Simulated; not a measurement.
**AlPN (doublet): HSE06, B2PLYP, PBE-QIDH, RPA-PBE over vertical spin and charge gaps and displaced geometries, cc-pVDZ**

Aim: run AlPN (doublet) with these functionals over vertical spin and charge gaps and displaced geometries, and hold them against the top wave-function level at the same points.

The runs use an electronic-structure code, Gaussian basis; cc-pVDZ, all electrons in the functionals, frozen cores in the correlation of double hybrids and RPA.

To be run: HSE06, B2PLYP, PBE-QIDH, RPA-PBE, at charge 0, doublet; charge 0, quartet; charge 1, singlet; charge 1, triplet; displaced geometry v1; displaced geometry v2 (not every functional at every point).

31 further runs of the same task are left out: 10 for a known fault of the program, 8 that didn't finish, 13 set aside as unsound or not needed.

### Step 1. The geometry

The geometry is a PBE0/def2-TZVP stationary point (not a proven minimum).

3 atoms, charge 0, spin multiplicity 2.

Atoms are counted from 1 here; the program's logs count them from 0.

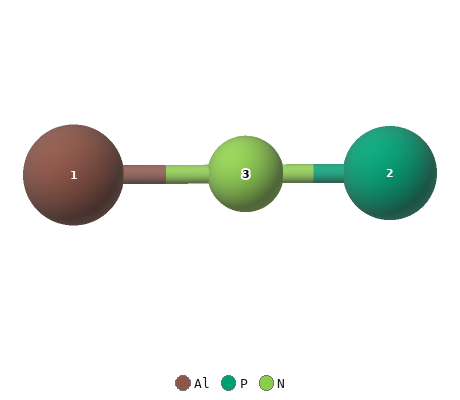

The structure; aluminium brown, phosphorus teal, nitrogen green; atoms are numbered from 1 in the order of the file.

As a file:

```xyz
3
AlNP
Al    0.00000    0.00000    1.72379
P     0.00000    0.00000   -1.62603
N     0.00000    0.00000   -0.09777
```

No dispersion term is added. HSE06 is the plane-wave form.

The geometry shown and the zero of energy belong to the point charge 0, doublet. The yardstick, UCCSDT(Q), and other wave-function levels (R restricted, U unrestricted, valence and pair active spaces) come from earlier runs.

### Step 2. HSE06, charge 0, doublet

File in.yaml:

```yaml
crystal:
  periodic: [false, false, false]
  atoms:
    - {symbol: Al, position_ang: [0.000000, 0.000000, 1.723793]}
    - {symbol: P, position_ang: [0.000000, 0.000000, -1.626028]}
    - {symbol: N, position_ang: [0.000000, 0.000000, -0.097765]}
basis:
  gaussian: {orbitals: cc-pVDZ}
magnetization: {spin_polarized: true, initial_magnetization: 1}
hamiltonian: {xc: {name: HSE06}}
```

Started as:

```console
dft run in.yaml --threads 1 --pin off --events-out ev --progress --plain --max-ram 2393MiB
```

Log:

```text
Functional definition: HSE06
  name "HSE06"
  cite "Heyd, Scuseria & Ernzerhof, J. Chem. Phys. 118, 8207 (2003) doi:10.1063/1.1564060"
  cite "Krukau, Vydrov, Izmaylov & Scuseria, J. Chem. Phys. 125, 224106 (2006) doi:10.1063/1.2404663"
  cite "Heyd & Scuseria, J. Chem. Phys. 120, 7274 (2004) doi:10.1063/1.1668634"
  cite "Ernzerhof & Perdew, J. Chem. Phys. 109, 3313 (1998) doi:10.1063/1.476928"
  cite "Perdew, Burke & Ernzerhof, Phys. Rev. Lett. 77, 3865 (1996) doi:10.1103/PhysRevLett.77.3865"
  parent pbe
  parameter a = 0.25
  parameter omega = 0.11/bohr
  # The whole range is PBE's own exchange, as in plane waves. The composition of these papers is wPBEh.
  exchange = pbe_x - a*pbe_x_sr(omega) + a*exact_x_sr(omega)
  correlation = pbe_c
510 factors; integrals over basis functions are off by at most 9.6e-4 eV
48 factors; integrals over basis functions are off by at most 3.3e-6 eV
mean field evaluation 1: about -17357.0983 eV, gradient 4.4e1 eV
mean field evaluation 2: about -17300.4660 eV, gradient 9.6e1 eV
mean field evaluation 4: about -17365.4354 eV, gradient 5.3e0 eV
mean field evaluation 8: about -17365.7233 eV, gradient 3.6e-2 eV
mean field evaluation 16: about -17365.7234 eV, gradient 4.0e-5 eV
mean field evaluation 32: about -17365.7234 eV, gradient 4.1e-5 eV
mean field -17365.72336648 eV, -638.1785628082 hartree, gradient 4.1e-5 eV, S^2 0.754169; 2 other end points of the search recorded, 0 dependent functions left out
reference -17365.72339647 eV, -638.1785639101 hartree; 18, 17 occupied and 32, 33 virtual orbitals, 510 factors
Total energy: -17365.72339647 eV, -638.1785639101 hartree
```

Run time: 3.9 s. Hardware: 1 thread of AMD EPYC, shared host.

From the report: ⟨S²⟩ of the determinant 0.754 (pure doublet: 0.75).

### Step 3. HSE06, charge 1, singlet

in.yaml: that of step 2 with these lines changed.

```diff
@@ -8,3 +8,4 @@
   gaussian: {orbitals: cc-pVDZ}
-magnetization: {spin_polarized: true, initial_magnetization: 1}
+total_charge: 1
+magnetization: {spin_polarized: true, initial_magnetization: 0}
 hamiltonian: {xc: {name: HSE06}}
```

Same command.

Log:

```text
Functional definition: HSE06
  name "HSE06"
  cite "Heyd, Scuseria & Ernzerhof, J. Chem. Phys. 118, 8207 (2003) doi:10.1063/1.1564060"
  cite "Krukau, Vydrov, Izmaylov & Scuseria, J. Chem. Phys. 125, 224106 (2006) doi:10.1063/1.2404663"
  cite "Heyd & Scuseria, J. Chem. Phys. 120, 7274 (2004) doi:10.1063/1.1668634"
  cite "Ernzerhof & Perdew, J. Chem. Phys. 109, 3313 (1998) doi:10.1063/1.476928"
  cite "Perdew, Burke & Ernzerhof, Phys. Rev. Lett. 77, 3865 (1996) doi:10.1103/PhysRevLett.77.3865"
  parent pbe
  parameter a = 0.25
  parameter omega = 0.11/bohr
  # The whole range is PBE's own exchange, as in plane waves. The composition of these papers is wPBEh.
  exchange = pbe_x - a*pbe_x_sr(omega) + a*exact_x_sr(omega)
  correlation = pbe_c
510 factors; integrals over basis functions are off by at most 9.6e-4 eV
48 factors; integrals over basis functions are off by at most 3.3e-6 eV
mean field evaluation 1: about -17334.7115 eV, gradient 7.2e1 eV
mean field evaluation 2: about -17234.8204 eV, gradient 1.2e2 eV
mean field evaluation 4: about -17338.4935 eV, gradient 3.3e1 eV
mean field evaluation 8: about -17358.5354 eV, gradient 6.1e-1 eV
mean field evaluation 16: about -17358.5950 eV, gradient 4.3e-5 eV
mean field evaluation 32: about -17353.1283 eV, gradient 1.1e-1 eV
mean field evaluation 64: about -17358.2943 eV, gradient 1.9e0 eV
mean field -17358.59499092 eV, -637.9165998380 hartree, gradient 2.1e-6 eV, S^2 0.000000; 9 other end points of the search recorded, 0 dependent functions left out
reference -17358.59502029 eV, -637.9166009172 hartree; 17, 17 occupied and 33, 33 virtual orbitals, 510 factors
Total energy: -17358.59502029 eV, -637.9166009172 hartree
```

Wall time 11 s (1 thread of AMD EPYC, shared host).

From the report: ⟨S²⟩ of the determinant 0.000 (pure singlet: 0.00).

From charge 0, doublet: +7.128 eV.

### Step 4. B2PLYP, charge 0, doublet

in.yaml: that of step 3 with these lines changed.

```diff
@@ -8,4 +8,4 @@
   gaussian: {orbitals: cc-pVDZ}
-total_charge: 1
-magnetization: {spin_polarized: true, initial_magnetization: 0}
-hamiltonian: {xc: {name: HSE06}}
+magnetization: {spin_polarized: true, initial_magnetization: 1}
+hamiltonian: {xc: {name: B2PLYP}}
+correlation: {electrons: outside_noble_gas}
```

The command is unchanged.

Log:

```text
Functional definition: B2PLYP
  name "B2PLYP"
  cite "Grimme, J. Chem. Phys. 124, 034108 (2006) doi:10.1063/1.2148954"
  cite "Becke, Phys. Rev. A 38, 3098 (1988) doi:10.1103/PhysRevA.38.3098"
  cite "Lee, Yang & Parr, Phys. Rev. B 37, 785 (1988) doi:10.1103/PhysRevB.37.785"
  parameter a = 0.53
  parameter c = 0.27
  exchange = (1 - a)*b88_x + a*exact_x
  correlation = (1 - c)*lyp_c + c*(mp2_os + mp2_ss)
510 factors; integrals over basis functions are off by at most 9.6e-4 eV
mean field evaluation 1: about -17357.8107 eV, gradient 3.6e1 eV
mean field evaluation 2: about -17357.9214 eV, gradient 3.6e1 eV
mean field evaluation 4: about -17363.4971 eV, gradient 4.7e0 eV
mean field evaluation 8: about -17363.6538 eV, gradient 1.2e-1 eV
mean field evaluation 16: about -17363.6545 eV, gradient 1.8e-3 eV
mean field evaluation 32: about -17363.3142 eV, gradient 2.2e0 eV
mean field -17363.65446465 eV, -638.1025320680 hartree, gradient 6.8e-6 eV, S^2 0.756376; 2 other end points of the search recorded, 0 dependent functions left out
11 core orbitals not correlated: weight in the atoms' cores, before any rotation towards them, 1.000 or more for the frozen orbitals, at most 0.000 for the correlated occupied ones
reference -17363.65459285 eV, -638.1025367794 hartree; 7, 6 occupied and 32, 33 virtual orbitals, 510 factors
second order -10.69730309 eV of doubles, -0.00000000 eV of singles
Total energy: -17366.54286468 eV, -638.2086788115 hartree
```

Run time: 4 s. Hardware: 1 thread of AMD EPYC, shared host.

From the report: ⟨S²⟩ of the determinant 0.756 (pure doublet: 0.75).

### Step 5. B2PLYP, charge 0, quartet

in.yaml: that of step 4 with these lines changed.

```diff
@@ -8,3 +8,3 @@
   gaussian: {orbitals: cc-pVDZ}
-magnetization: {spin_polarized: true, initial_magnetization: 1}
+magnetization: {spin_polarized: true, initial_magnetization: 3}
 hamiltonian: {xc: {name: B2PLYP}}
```

Same command.

Log:

```text
Functional definition: B2PLYP
  name "B2PLYP"
  cite "Grimme, J. Chem. Phys. 124, 034108 (2006) doi:10.1063/1.2148954"
  cite "Becke, Phys. Rev. A 38, 3098 (1988) doi:10.1103/PhysRevA.38.3098"
  cite "Lee, Yang & Parr, Phys. Rev. B 37, 785 (1988) doi:10.1103/PhysRevB.37.785"
  parameter a = 0.53
  parameter c = 0.27
  exchange = (1 - a)*b88_x + a*exact_x
  correlation = (1 - c)*lyp_c + c*(mp2_os + mp2_ss)
510 factors; integrals over basis functions are off by at most 9.6e-4 eV
mean field evaluation 1: about -17353.3070 eV, gradient 3.7e1 eV
mean field evaluation 2: about -17353.4585 eV, gradient 3.7e1 eV
mean field evaluation 4: about -17360.5273 eV, gradient 7.3e0 eV
mean field evaluation 8: about -17361.5315 eV, gradient 5.9e-1 eV
mean field evaluation 16: about -17361.5792 eV, gradient 2.6e-3 eV
mean field evaluation 32: about -17361.5792 eV, gradient 6.2e-6 eV
mean field evaluation 64: about -17361.5785 eV, gradient 4.9e-2 eV
mean field evaluation 96: about -17356.6637 eV, gradient 1.1e0 eV
mean field -17361.57915745 eV, -638.0262659354 hartree, gradient 6.2e-6 eV, S^2 3.828682; 4 other end points of the search recorded, 0 dependent functions left out
11 core orbitals not correlated: weight in the atoms' cores, before any rotation towards them, 1.000 or more for the frozen orbitals, at most 0.000 for the correlated occupied ones
reference -17361.57928527 eV, -638.0262706326 hartree; 8, 5 occupied and 31, 34 virtual orbitals, 510 factors
second order -10.77545515 eV of doubles, -0.00000000 eV of singles
Total energy: -17364.48865816 eV, -638.1331881144 hartree
```

Wall time 7.5 s (1 thread of AMD EPYC, shared host).

From the report: ⟨S²⟩ of the determinant 3.829 (pure quartet: 3.75).

From charge 0, doublet: +2.054 eV.

### Step 6. B2PLYP, charge 1, singlet

in.yaml: that of step 5 with these lines changed.

```diff
@@ -8,3 +8,4 @@
   gaussian: {orbitals: cc-pVDZ}
-magnetization: {spin_polarized: true, initial_magnetization: 3}
+total_charge: 1
+magnetization: {spin_polarized: true, initial_magnetization: 0}
 hamiltonian: {xc: {name: B2PLYP}}
```

Same command.

Log:

```text
Functional definition: B2PLYP
  name "B2PLYP"
  cite "Grimme, J. Chem. Phys. 124, 034108 (2006) doi:10.1063/1.2148954"
  cite "Becke, Phys. Rev. A 38, 3098 (1988) doi:10.1103/PhysRevA.38.3098"
  cite "Lee, Yang & Parr, Phys. Rev. B 37, 785 (1988) doi:10.1103/PhysRevB.37.785"
  parameter a = 0.53
  parameter c = 0.27
  exchange = (1 - a)*b88_x + a*exact_x
  correlation = (1 - c)*lyp_c + c*(mp2_os + mp2_ss)
510 factors; integrals over basis functions are off by at most 9.6e-4 eV
mean field evaluation 1: about -17339.1459 eV, gradient 6.2e1 eV
mean field evaluation 2: about -17339.2737 eV, gradient 6.2e1 eV
mean field evaluation 4: about -17355.4242 eV, gradient 1.4e1 eV
mean field evaluation 8: about -17356.7825 eV, gradient 5.1e-1 eV
mean field evaluation 16: about -17356.7844 eV, gradient 1.1e-5 eV
mean field evaluation 32: about -17355.9518 eV, gradient 3.9e0 eV
mean field evaluation 64: about -17319.0034 eV, gradient 2.2e1 eV
mean field evaluation 96: about -17356.7838 eV, gradient 1.2e-1 eV
mean field -17356.78443780 eV, -637.8500632380 hartree, gradient 1.0e-6 eV, S^2 0.000000; 7 other end points of the search recorded, 0 dependent functions left out
11 core orbitals not correlated: weight in the atoms' cores, before any rotation towards them, 1.000 or more for the frozen orbitals, at most 0.000 for the correlated occupied ones
reference -17356.78456108 eV, -637.8500677687 hartree; 6, 6 occupied and 33, 33 virtual orbitals, 510 factors
second order -11.34474012 eV of doubles, -0.00000000 eV of singles
Total energy: -17359.84764092 eV, -637.9626338763 hartree
```

Run time: 9.5 s. Hardware: 1 thread of AMD EPYC, shared host.

From the report: ⟨S²⟩ of the determinant 0.000 (pure singlet: 0.00).

From charge 0, doublet: +6.695 eV.

### Step 7. B2PLYP, charge 1, triplet

in.yaml: that of step 6 with these lines changed.

```diff
@@ -9,3 +9,3 @@
 total_charge: 1
-magnetization: {spin_polarized: true, initial_magnetization: 0}
+magnetization: {spin_polarized: true, initial_magnetization: 2}
 hamiltonian: {xc: {name: B2PLYP}}
```

Launched as before.

Log:

```text
Functional definition: B2PLYP
  name "B2PLYP"
  cite "Grimme, J. Chem. Phys. 124, 034108 (2006) doi:10.1063/1.2148954"
  cite "Becke, Phys. Rev. A 38, 3098 (1988) doi:10.1103/PhysRevA.38.3098"
  cite "Lee, Yang & Parr, Phys. Rev. B 37, 785 (1988) doi:10.1103/PhysRevB.37.785"
  parameter a = 0.53
  parameter c = 0.27
  exchange = (1 - a)*b88_x + a*exact_x
  correlation = (1 - c)*lyp_c + c*(mp2_os + mp2_ss)
510 factors; integrals over basis functions are off by at most 9.6e-4 eV
mean field evaluation 1: about -17338.5990 eV, gradient 6.1e1 eV
mean field evaluation 2: about -17338.7646 eV, gradient 6.0e1 eV
mean field evaluation 4: about -17353.7270 eV, gradient 1.6e1 eV
mean field evaluation 8: about -17355.5152 eV, gradient 3.7e-1 eV
mean field evaluation 16: about -17355.5205 eV, gradient 5.2e-3 eV
mean field evaluation 32: about -17312.5135 eV, gradient 2.3e1 eV
mean field -17355.52049008 eV, -637.8036140160 hartree, gradient 5.4e-6 eV, S^2 2.016854; 0 other end points of the search recorded, 0 dependent functions left out
11 core orbitals not correlated: weight in the atoms' cores, before any rotation towards them, 1.000 or more for the frozen orbitals, at most 0.000 for the correlated occupied ones
reference -17355.52061580 eV, -637.8036186362 hartree; 7, 5 occupied and 32, 34 virtual orbitals, 510 factors
second order -10.04520730 eV of doubles, -0.00000000 eV of singles
Total energy: -17358.23282177 eV, -637.9032903672 hartree
```

Wall time 4.6 s (1 thread of AMD EPYC, shared host).

From the report: ⟨S²⟩ of the determinant 2.017 (pure triplet: 2.00).

From charge 0, doublet: +8.310 eV.

### Step 8. B2PLYP, displaced geometry v1

File in.yaml:

```yaml
crystal:
  periodic: [false, false, false]
  atoms:
    - {symbol: Al, position_ang: [-0.015433, -0.009008, 1.745433]}
    - {symbol: P, position_ang: [-0.016266, -0.025151, -1.615541]}
    - {symbol: N, position_ang: [0.031698, 0.034159, -0.129892]}
basis:
  gaussian: {orbitals: cc-pVDZ}
magnetization: {spin_polarized: true, initial_magnetization: 1}
hamiltonian: {xc: {name: B2PLYP}}
correlation: {electrons: outside_noble_gas}
```

Launched as before.

Log:

```text
Functional definition: B2PLYP
  name "B2PLYP"
  cite "Grimme, J. Chem. Phys. 124, 034108 (2006) doi:10.1063/1.2148954"
  cite "Becke, Phys. Rev. A 38, 3098 (1988) doi:10.1103/PhysRevA.38.3098"
  cite "Lee, Yang & Parr, Phys. Rev. B 37, 785 (1988) doi:10.1103/PhysRevB.37.785"
  parameter a = 0.53
  parameter c = 0.27
  exchange = (1 - a)*b88_x + a*exact_x
  correlation = (1 - c)*lyp_c + c*(mp2_os + mp2_ss)
510 factors; integrals over basis functions are off by at most 1.0e-3 eV
mean field evaluation 1: about -17357.8602 eV, gradient 3.6e1 eV
mean field evaluation 2: about -17357.9823 eV, gradient 3.6e1 eV
mean field evaluation 4: about -17363.4285 eV, gradient 4.4e0 eV
mean field evaluation 8: about -17363.5632 eV, gradient 1.2e-1 eV
mean field evaluation 16: about -17363.5638 eV, gradient 3.0e-3 eV
mean field evaluation 32: about -17363.5638 eV, gradient 2.7e-11 eV
mean field evaluation 64: about -17363.5637 eV, gradient 1.0e-1 eV
mean field -17363.56378822 eV, -638.0991997707 hartree, gradient 2.6e-11 eV, S^2 0.755980; 4 other end points of the search recorded, 0 dependent functions left out
11 core orbitals not correlated: weight in the atoms' cores, before any rotation towards them, 1.000 or more for the frozen orbitals, at most 0.000 for the correlated occupied ones
reference -17363.56391656 eV, -638.0992044873 hartree; 7, 6 occupied and 32, 33 virtual orbitals, 510 factors
second order -10.59605453 eV of doubles, -0.00000000 eV of singles
Total energy: -17366.42485129 eV, -638.2043418992 hartree
```

It took 35 s on 1 thread of AMD EPYC, shared host.

From the report: ⟨S²⟩ of the determinant 0.756 (pure doublet: 0.75).

From charge 0, doublet: +0.118 eV.

### Step 9. B2PLYP, displaced geometry v2

File in.yaml:

```yaml
crystal:
  periodic: [false, false, false]
  atoms:
    - {symbol: Al, position_ang: [0.084376, 0.005225, 1.718791]}
    - {symbol: P, position_ang: [-0.080498, 0.013599, -1.619437]}
    - {symbol: N, position_ang: [-0.003878, -0.018825, -0.099354]}
basis:
  gaussian: {orbitals: cc-pVDZ}
magnetization: {spin_polarized: true, initial_magnetization: 1}
hamiltonian: {xc: {name: B2PLYP}}
correlation: {electrons: outside_noble_gas}
```

The command is unchanged.

Log:

```text
Functional definition: B2PLYP
  name "B2PLYP"
  cite "Grimme, J. Chem. Phys. 124, 034108 (2006) doi:10.1063/1.2148954"
  cite "Becke, Phys. Rev. A 38, 3098 (1988) doi:10.1103/PhysRevA.38.3098"
  cite "Lee, Yang & Parr, Phys. Rev. B 37, 785 (1988) doi:10.1103/PhysRevB.37.785"
  parameter a = 0.53
  parameter c = 0.27
  exchange = (1 - a)*b88_x + a*exact_x
  correlation = (1 - c)*lyp_c + c*(mp2_os + mp2_ss)
510 factors; integrals over basis functions are off by at most 9.7e-4 eV
mean field evaluation 1: about -17357.8225 eV, gradient 3.6e1 eV
mean field evaluation 2: about -17357.9342 eV, gradient 3.6e1 eV
mean field evaluation 4: about -17363.4942 eV, gradient 4.7e0 eV
mean field evaluation 8: about -17363.6470 eV, gradient 1.2e-1 eV
mean field evaluation 16: about -17363.6477 eV, gradient 2.4e-3 eV
mean field evaluation 32: about -17363.6477 eV, gradient 1.5e-7 eV
mean field evaluation 64: about -17363.6477 eV, gradient 1.4e-4 eV
mean field -17363.64767325 eV, -638.1022824887 hartree, gradient 2.0e-10 eV, S^2 0.756306; 4 other end points of the search recorded, 0 dependent functions left out
11 core orbitals not correlated: weight in the atoms' cores, before any rotation towards them, 1.000 or more for the frozen orbitals, at most 0.000 for the correlated occupied ones
reference -17363.64780139 eV, -638.1022871978 hartree; 7, 6 occupied and 32, 33 virtual orbitals, 510 factors
second order -10.66951580 eV of doubles, -0.00000000 eV of singles
Total energy: -17366.52857065 eV, -638.2081535156 hartree
```

It took 37 s on 1 thread of AMD EPYC, shared host.

From the report: ⟨S²⟩ of the determinant 0.756 (pure doublet: 0.75).

From charge 0, doublet: +0.014 eV.

### Step 10. PBE-QIDH, charge 0, doublet

File in.yaml:

```yaml
crystal:
  periodic: [false, false, false]
  atoms:
    - {symbol: Al, position_ang: [0.000000, 0.000000, 1.723793]}
    - {symbol: P, position_ang: [0.000000, 0.000000, -1.626028]}
    - {symbol: N, position_ang: [0.000000, 0.000000, -0.097765]}
basis:
  gaussian: {orbitals: cc-pVDZ}
magnetization: {spin_polarized: true, initial_magnetization: 1}
hamiltonian: {xc: {name: PBE-QIDH}}
correlation: {electrons: outside_noble_gas}
```

Launched as before.

Log:

```text
Functional definition: PBE-QIDH
  name "PBE-QIDH"
  cite "Brémond, Sancho-García, Pérez-Jiménez & Adamo, J. Chem. Phys. 141, 031101 (2014) doi:10.1063/1.4890314"
  cite "Perdew, Burke & Ernzerhof, Phys. Rev. Lett. 77, 3865 (1996) doi:10.1103/PhysRevLett.77.3865"
  parameter a = 3^(-1/3)
  parameter c = 1/3
  exchange = (1 - a)*pbe_x + a*exact_x
  correlation = (1 - c)*pbe_c + c*(mp2_os + mp2_ss)
510 factors; integrals over basis functions are off by at most 9.6e-4 eV
mean field evaluation 1: about -17352.7571 eV, gradient 3.1e1 eV
mean field evaluation 2: about -17352.9000 eV, gradient 3.1e1 eV
mean field evaluation 4: about -17357.0196 eV, gradient 2.7e0 eV
mean field evaluation 8: about -17357.0904 eV, gradient 2.2e-1 eV
mean field evaluation 16: about -17357.0930 eV, gradient 1.4e-2 eV
mean field evaluation 32: about -17356.8975 eV, gradient 1.4e0 eV
mean field evaluation 64: about -17357.0920 eV, gradient 1.0e-1 eV
mean field -17357.09297637 eV, -637.8614018215 hartree, gradient 3.2e-6 eV, S^2 0.759927; 6 other end points of the search recorded, 0 dependent functions left out
11 core orbitals not correlated: weight in the atoms' cores, before any rotation towards them, 1.000 or more for the frozen orbitals, at most 0.000 for the correlated occupied ones
reference -17357.09298559 eV, -637.8614021604 hartree; 7, 6 occupied and 32, 33 virtual orbitals, 510 factors
second order -9.64839234 eV of doubles, -0.00000000 eV of singles
Total energy: -17360.30911637 eV, -637.9795927866 hartree
```

Run time: 8 s. Hardware: 1 thread of AMD EPYC, shared host.

From the report: ⟨S²⟩ of the determinant 0.760 (pure doublet: 0.75).

(Continued in part 2 of 2.)
